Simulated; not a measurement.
# CaCd₂: crystal structure

CaCd₂ in the orthorhombic space group Imma; a = 4.929 Å, b = 7.568 Å and c = 8.391 Å. The picture shows the structure after relaxing cell and atoms with r²SCAN.

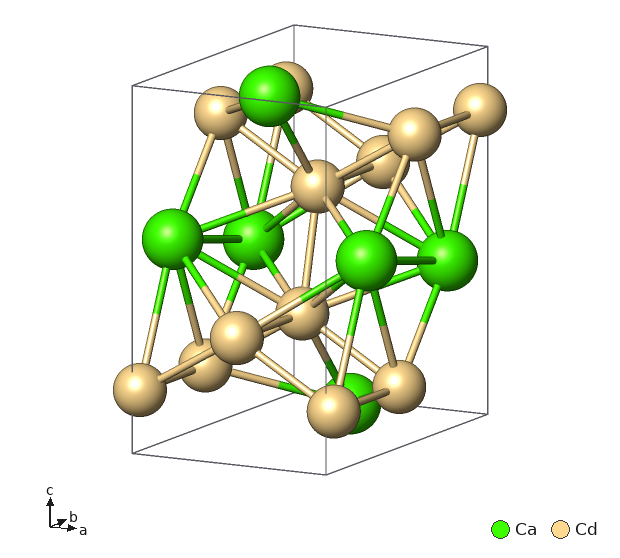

The frame is the conventional cell.

Each Ca has twelve Cd and two Ca neighbours, twelve at 3.34–3.51 Å and two at 3.85 Å. Each Cd has six Ca and four Cd neighbours, 2.85–3.51 Å away.

The conventional cell holds 4 formula units in 313.0 Å³, which makes a density of 5.62 g/cm³. Whether CaCd₂ takes this structure at room conditions isn't tested here.

Run time: 68 s on 4 threads of Arm Neoverse V2, shared host (cell relaxation, r2SCAN, CaCd2, 6 atoms, k-mesh 9×9×9, cutoff 500 eV).
